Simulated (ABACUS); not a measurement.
**Band-structure run, with input and output: PtS₂ (part 1 of 2)**

The run: band-structure run of PtS₂ (P-3m1, 3 atoms in the cell). Method and program: Kohn-Sham DFT of a periodic cell, r2SCAN, SG15 ONCV 1.2 PBE, no spin polarisation (ABACUS 3.10.1).

The structure derives from an entry of the Crystallography Open Database. It belongs to a series of runs on one base structure; here: bands on the converged density.

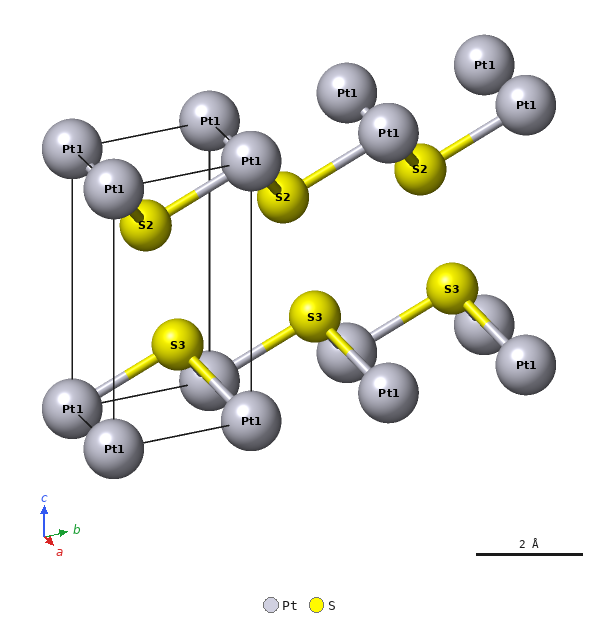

*The input geometry (ball-and-stick view of the cell of the calculation, repeated 1 × 3 × 1, seen slightly off an axis; atoms are numbered from 1 in the order of the input). An atom can appear more than once, as a periodic image.*

Near neighbours in the periodic cell (some may lie outside the picture): Pt has 6 S at 2.34 Å; S has 3 Pt at 2.34 Å.

The input:
```
INPUT_PARAMETERS
suffix              PtS2
calculation         nscf
basis_type          pw
pseudo_dir          ./
symmetry            -1
dft_functional      MGGA_X_R2SCAN+MGGA_C_R2SCAN
ecutwfc             97.0
pseudo_rcut         7
nspin               1
nbands              25
ks_solver           dav
smearing_method     fd
smearing_sigma      0.00367493
scf_thr             1e-08
scf_nmax            100
mixing_type         broyden
mixing_beta         0.7
mixing_tau          1
init_chg            file
pw_diag_thr         1e-07
out_band            1
kpar                4
```

File STRU:
```
ATOMIC_SPECIES
Pt 195.0840 Pt_ONCV_PBE-1.2.upf
S 32.0600 S_ONCV_PBE-1.2.upf

LATTICE_CONSTANT
1.8897261246

LATTICE_VECTORS
3.5432000000 0.0000000000 0.0000000000
-1.7716000000 3.0685012107 0.0000000000
0.0000000000 0.0000000000 5.0388000000

ATOMIC_POSITIONS
Direct

Pt
0.0
1
0.0000000000 0.0000000000 0.0000000000 1 1 1

S
0.0
2
0.6666666667 0.3333333333 0.7730000000 1 1 1
0.3333333333 0.6666666667 0.2270000000 1 1 1
```

File KPT:
```
K_POINTS
12
Line
0.00000000 0.00000000 0.00000000 10 // G
0.50000000 0.00000000 0.00000000 10 // M
0.33333333 0.33333333 0.00000000 10 // K
0.00000000 0.00000000 0.00000000 10 // G
0.00000000 0.00000000 0.50000000 10 // A
0.50000000 0.00000000 0.50000000 10 // L
0.33333333 0.33333333 0.50000000 10 // H
0.00000000 0.00000000 0.50000000 1 // A
0.50000000 0.00000000 0.50000000 10 // L
0.50000000 0.00000000 0.00000000 1 // M
0.33333333 0.33333333 0.00000000 10 // K
0.33333333 0.33333333 0.50000000 1 // H
```

Command:
```bash
OMP_NUM_THREADS=1 mpirun -np 4 abacus > log
```

Output:
```
ABACUS v3.10.1

               Atomic-orbital Based Ab-initio Computation at UStc

 ------------------------------------------------------------------------------------

 READING GENERAL INFORMATION
                           global_out_dir = OUT.PtS2/
                           global_in_card = INPUT
                               pseudo_dir = ./
                              orbital_dir =
                                    DSIZE = 4
                                    GSIZE = 1

 READING UNITCELL INFORMATION
                                    ntype = 2
                  lattice constant (Bohr) = 1.88973
              lattice constant (Angstrom) = 1

 READING ATOM TYPE 1
                               atom label = Pt
                      L=0, number of zeta = 1
                      L=1, number of zeta = 1
                      L=2, number of zeta = 1
             number of atom for this type = 1

 READING ATOM TYPE 2
                               atom label = S
                      L=0, number of zeta = 1
                      L=1, number of zeta = 1
                      L=2, number of zeta = 1
             number of atom for this type = 2

                        TOTAL ATOM NUMBER = 3
DIRECT COORDINATES
    atom                   x                   y                   z     mag                  vx                  vy                  vz
taud_Pt1            0.0000000000        0.0000000000        0.0000000000  0.0000        0.0000000000        0.0000000000        0.0000000000
taud_S1            0.6666666667        0.3333333333        0.7730000000  0.0000        0.0000000000        0.0000000000        0.0000000000
taud_S2            0.3333333333        0.6666666667        0.2270000000  0.0000        0.0000000000        0.0000000000        0.0000000000

                          Volume (Bohr^3) = 369.697
                             Volume (A^3) = 54.7833

 Lattice vectors: (Cartesian coordinate: in unit of a_0)
              +3.5432                  +0                  +0
              -1.7716             +3.0685                  +0
                   +0                  +0             +5.0388
 Reciprocal vectors: (Cartesian coordinate: in unit of 2 pi/a_0)
            +0.282231           +0.162946                  -0
                   -0           +0.325892                  -0
                   +0                  -0            +0.19846
 The esolver type has been set to : ksdft_pw

                PAO radial cut off (Bohr) = 7

 Read in pseudopotential file is Pt_ONCV_PBE-1.2.upf
                     pseudopotential type = NC
          exchange-correlation functional = PBE
                 nonlocal core correction = 0
                        valence electrons = 18
                                     lmax = 3
                           number of zeta = 0
                     number of projectors = 8
                           L of projector = 0
                           L of projector = 0
                           L of projector = 1
                           L of projector = 1
                           L of projector = 2
                           L of projector = 2
                           L of projector = 3
                           L of projector = 3
 XC functional updated to : MGGA_X_R2SCAN+MGGA_C_R2SCAN
          exchange-correlation functional = MGGA_X_R2SCAN+MGGA_C_R2SCAN
                PAO radial cut off (Bohr) = 7

 Read in pseudopotential file is S_ONCV_PBE-1.2.upf
                     pseudopotential type = NC
          exchange-correlation functional = PBE
                 nonlocal core correction = 0
                        valence electrons = 6
                                     lmax = 1
                           number of zeta = 0
                     number of projectors = 4
                           L of projector = 0
                           L of projector = 0
                           L of projector = 1
                           L of projector = 1
 XC functional updated to : MGGA_X_R2SCAN+MGGA_C_R2SCAN
          exchange-correlation functional = MGGA_X_R2SCAN+MGGA_C_R2SCAN
     initial pseudo atomic orbital number = 0

 SETUP THE ELECTRONS NUMBER
            electron number of element Pt = 18
      total electron number of element Pt = 18
             electron number of element S = 6
       total electron number of element S = 12
            AUTOSET number of electrons:  = 30
                           occupied bands = 15
                                   NBANDS = 25
                                   NLOCAL = 27

%%%%%%%%%%%%%%%%%%%%%%%%%%%%%%%%%%%%%%%%%%%%%%%%%%%%%%%%%%%%%%%%%%%%%%%%%%%%%%%%%%%%%%%%%%%%%%%%%%%%%%%%%%
 Warning: the number of valence electrons in pseudopotential > 10 for Pt: [Xe] 4f14 5d9 6s1
 Pseudopotentials with additional electrons can yield (more) accurate outcomes, but may be less efficient.
 If you're confident that your chosen pseudopotential is appropriate, you can safely ignore this warning.
%%%%%%%%%%%%%%%%%%%%%%%%%%%%%%%%%%%%%%%%%%%%%%%%%%%%%%%%%%%%%%%%%%%%%%%%%%%%%%%%%%%%%%%%%%%%%%%%%%%%%%%%%%

 SETUP THE PLANE WAVE BASIS
 energy cutoff for charge/potential (unit:Ry) = 388
            fft grid for charge/potential = [ 45, 45, 60 ]
                        fft grid division = [ 1, 1, 1 ]
        big fft grid for charge/potential = [ 45, 45, 60 ]
                                     nbxx = 121500
                                     nrxx = 121500

 SETUP PLANE WAVES FOR CHARGE/POTENTIAL
                    number of plane waves = 47663
                         number of sticks = 1189

 PARALLEL PW FOR CHARGE/POTENTIAL
     PROC   COLUMNS(POT)             PW
        1           1189          47663
 --------------- sum -------------------
        1           1189          47663
                            number of |g| = 2180
                                  max |g| = 35.0947
                                  min |g| = 0

----------- Double Check Mixing Parameters Begin ------------
mixing_type: broyden
mixing_beta: 0.7
mixing_gg0: 1
mixing_gg0_min: 0.1
mixing_ndim: 8
----------- Double Check Mixing Parameters End ------------

 SETUP K-POINTS
                                    nspin = 1
                                   nkstot = 93
K-POINTS DIRECT COORDINATES
 KPOINTS    DIRECT_X    DIRECT_Y    DIRECT_Z  WEIGHT
       1  0.00000000  0.00000000  0.00000000  1.0000
       2  0.05000000  0.00000000  0.00000000  1.0000
       3  0.10000000  0.00000000  0.00000000  1.0000
       4  0.15000000  0.00000000  0.00000000  1.0000
       5  0.20000000  0.00000000  0.00000000  1.0000
       6  0.25000000  0.00000000  0.00000000  1.0000
       7  0.30000000  0.00000000  0.00000000  1.0000
       8  0.35000000  0.00000000  0.00000000  1.0000
       9  0.40000000  0.00000000  0.00000000  1.0000
      10  0.45000000  0.00000000  0.00000000  1.0000
      11  0.50000000  0.00000000  0.00000000  1.0000
      12  0.48333333  0.03333333  0.00000000  1.0000
      13  0.46666667  0.06666667  0.00000000  1.0000
      14  0.45000000  0.10000000  0.00000000  1.0000
      15  0.43333333  0.13333333  0.00000000  1.0000
      16  0.41666666  0.16666666  0.00000000  1.0000
      17  0.40000000  0.20000000  0.00000000  1.0000
      18  0.38333333  0.23333333  0.00000000  1.0000
      19  0.36666666  0.26666666  0.00000000  1.0000
      20  0.35000000  0.30000000  0.00000000  1.0000
      21  0.33333333  0.33333333  0.00000000  1.0000
      22  0.30000000  0.30000000  0.00000000  1.0000
      23  0.26666666  0.26666666  0.00000000  1.0000
      24  0.23333333  0.23333333  0.00000000  1.0000
      25  0.20000000  0.20000000  0.00000000  1.0000
      26  0.16666666  0.16666666  0.00000000  1.0000
      27  0.13333333  0.13333333  0.00000000  1.0000
      28  0.10000000  0.10000000  0.00000000  1.0000
      29  0.06666667  0.06666667  0.00000000  1.0000
      30  0.03333333  0.03333333  0.00000000  1.0000
[... 63 further k points ...]

           k-point number in this process = 24
       minimum distributed K point number = 23

[... K-POINTS CARTESIAN COORDINATES: 24 rows ...]

[... K-POINTS DIRECT COORDINATES: 24 rows ...]

 SETUP PLANE WAVES FOR WAVE FUNCTIONS
     energy cutoff for wavefunc (unit:Ry) = 97
              fft grid for wave functions = [ 45, 45, 60 ]
                    number of plane waves = 7183
                         number of sticks = 349

 PARALLEL PW FOR WAVE FUNCTIONS
     PROC   COLUMNS(POT)             PW
        1            349           7183
 --------------- sum -------------------
        1            349           7183

 SETUP NONLOCAL PSEUDOPOTENTIALS IN PLANE WAVE BASIS
 Pt non-local projectors:
 projector 1 L=0
 projector 2 L=0
 projector 3 L=1
 projector 4 L=1
 projector 5 L=2
 projector 6 L=2
 projector 7 L=3
 projector 8 L=3
 S non-local projectors:
 projector 1 L=0
 projector 2 L=0
 projector 3 L=1
 projector 4 L=1
      TOTAL NUMBER OF NONLOCAL PROJECTORS = 48

 Init Non-Local PseudoPotential table :
 Init Non-Local-Pseudopotential done.

                                     npwx = 6041

 -------------------------------------------
 NONSELF-CONSISTENT
 -------------------------------------------
                                 init_chg = file
 try to read charge from file
 Read in the charge density: OUT.PtS2//PtS2-CHARGE-DENSITY.restart
 try to read kinetic energy density from file
 Read in the kinetic energy density: OUT.PtS2//PtS2-TAU-DENSITY.restart

 PW ALGORITHM --------------- ION=   1  ELEC=   1--------------------------------
```
